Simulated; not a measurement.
**Single-point calculation, with input and output: C2H3ClNSi**

- system: C2H3ClNSi, multiplicity 10
- method: UKS wB97X-V/def2-mTZVPP

Some settings of this run were made unusual or wrong on purpose. The geometry comes from this level: PBE0-D4/def2-TZVP.

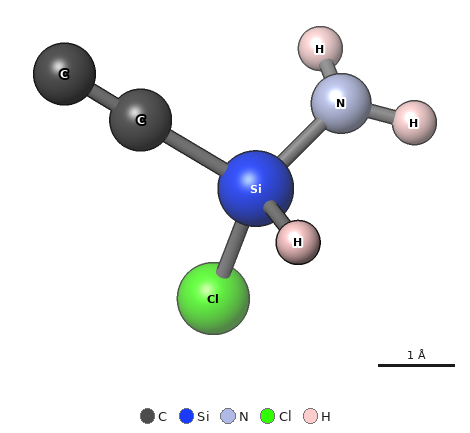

*The structure (ball-and-stick view, seen at a tilt).*

Input
```yaml
crystal:
  periodic: [false, false, false]
  atoms:
    - {symbol: C, position_ang: [2.448698, -0.587217, 1.393410]}
    - {symbol: C, position_ang: [1.422287, -0.157198, 0.914274]}
    - {symbol: Si, position_ang: [-0.129159, 0.478463, 0.200195]}
    - {symbol: N, position_ang: [-0.859462, -0.785888, -0.657302]}
    - {symbol: Cl, position_ang: [0.391047, 2.126369, -0.922336]}
    - {symbol: H, position_ang: [-1.053073, 0.964273, 1.241310]}
    - {symbol: H, position_ang: [-0.314324, -1.385760, -1.255155]}
    - {symbol: H, position_ang: [-1.813715, -0.710042, -0.970197]}
basis:
  gaussian: {orbitals: def2-mTZVPP}
magnetization: {spin_polarized: true, initial_magnetization: 9}
hamiltonian: {xc: {name: wB97X-V}}
output: {forces: true}
```

Launched with:
```bash
dft run in.yaml --threads 4 --pin off --events-out ev --progress --plain --max-ram 10444MiB
```

Output
```
Functional definition: wB97X-V
  name "wB97X-V"
  cite "Mardirossian & Head-Gordon, Phys. Chem. Chem. Phys. 16, 9904 (2014) doi:10.1039/C3CP54374A"
  cite "Becke, J. Chem. Phys. 107, 8554 (1997) doi:10.1063/1.475007"
  cite "Vydrov & Van Voorhis, J. Chem. Phys. 133, 244103 (2010) doi:10.1063/1.3521275"
  parameter omega = 0.3/bohr
  parameter cx = 0.167
  parameter cx1 = 0.603
  parameter cx2 = 1.194
  parameter css0 = 0.556
  parameter css1 = -0.257
  parameter cos0 = 1.219
  parameter cos1 = -1.850
  parameter b = 6.0
  parameter c = 0.01
  exchange = spin_sum(e_x_unif_sr(omega)*poly(b97_u_x, 1 - cx, cx1, cx2)) + cx*exact_x_sr(omega) + exact_x_lr(omega)
  correlation = spin_sum(e_c_pw_same_spin*poly(b97_u_same, css0, css1))
      + integral(e_c_pw_opposite_spin*poly(b97_u_opposite, cos0, cos1)) + vv10(b, c)
1200 factors; integrals over basis functions are off by at most 1.2e-3 eV
322 factors; integrals over basis functions are off by at most 6.2e-6 eV
mean field evaluation 1: about -23959.8507 eV, gradient 5.2e1 eV
mean field evaluation 2: about -23889.1349 eV, gradient 1.1e2 eV
mean field evaluation 4: about -23980.3472 eV, gradient 8.8e0 eV
mean field evaluation 8: about -23981.4200 eV, gradient 1.1e0 eV
mean field evaluation 16: about -23981.5515 eV, gradient 2.4e-1 eV
mean field evaluation 32: about -23981.5913 eV, gradient 3.0e-2 eV
mean field evaluation 64: about -23981.5916 eV, gradient 5.8e-5 eV
mean field evaluation 96: about -23981.4207 eV, gradient 1.4e0 eV
mean field -23981.59163465 eV, -881.3072372666 hartree, gradient 1.1e-6 eV, S^2 24.764931; 6 other end points of the search recorded, 0 dependent functions left out
the calculation of the forces begins
reference -23981.59163691 eV, -881.3072373497 hartree; 31, 22 occupied and 100, 109 virtual orbitals, 1200 factors
Total energy: -23981.59163691 eV, -881.3072373497 hartree
Atom 0 at     2.448698    -0.587217     1.393410 Å, force    20.600194    -9.052986     9.821047 eV/Å
Atom 1 at     1.422287    -0.157198     0.914274 Å, force   -20.622020     9.424504   -10.255227 eV/Å
Atom 2 at    -0.129159     0.478463     0.200195 Å, force    -0.178171    -0.691587     4.958661 eV/Å
Atom 3 at    -0.859462    -0.785888    -0.657302 Å, force    -1.728488    -2.724689    -1.380989 eV/Å
Atom 4 at     0.391047     2.126369    -0.922336 Å, force     2.399570     4.940524    -3.305360 eV/Å
Atom 5 at    -1.053073     0.964273     1.241310 Å, force    -0.624672     0.327176     1.832809 eV/Å
Atom 6 at    -0.314324    -1.385760    -1.255155 Å, force     1.722600    -2.428687    -1.664022 eV/Å
Atom 7 at    -1.813715    -0.710042    -0.970197 Å, force    -1.569014     0.205745    -0.006918 eV/Å
Dipole moment:     0.143390    -0.212646    -0.384853 e Å
```

Outcome

| quantity | value |
| --- | --- |
| outcome | converged |
| total energy | −23981.5916 eV |
| ⟨S²⟩ | 24.765 |
| SCF solution under orbital rotations | stable |
| largest force (length of the vector) | 24.885 eV/Å |
| dipole moment | 2.22 D |
| hardware | 4 threads of Arm Neoverse V1, 23 GiB of memory available, shared host |
| wall time | 40 s (CPU time 2.6 min) |
| peak memory | 0.56 GiB |

What went wrong

A setting was made wrong on purpose: spin. The program still converged, but the numbers can't be taken as results for the intended system.
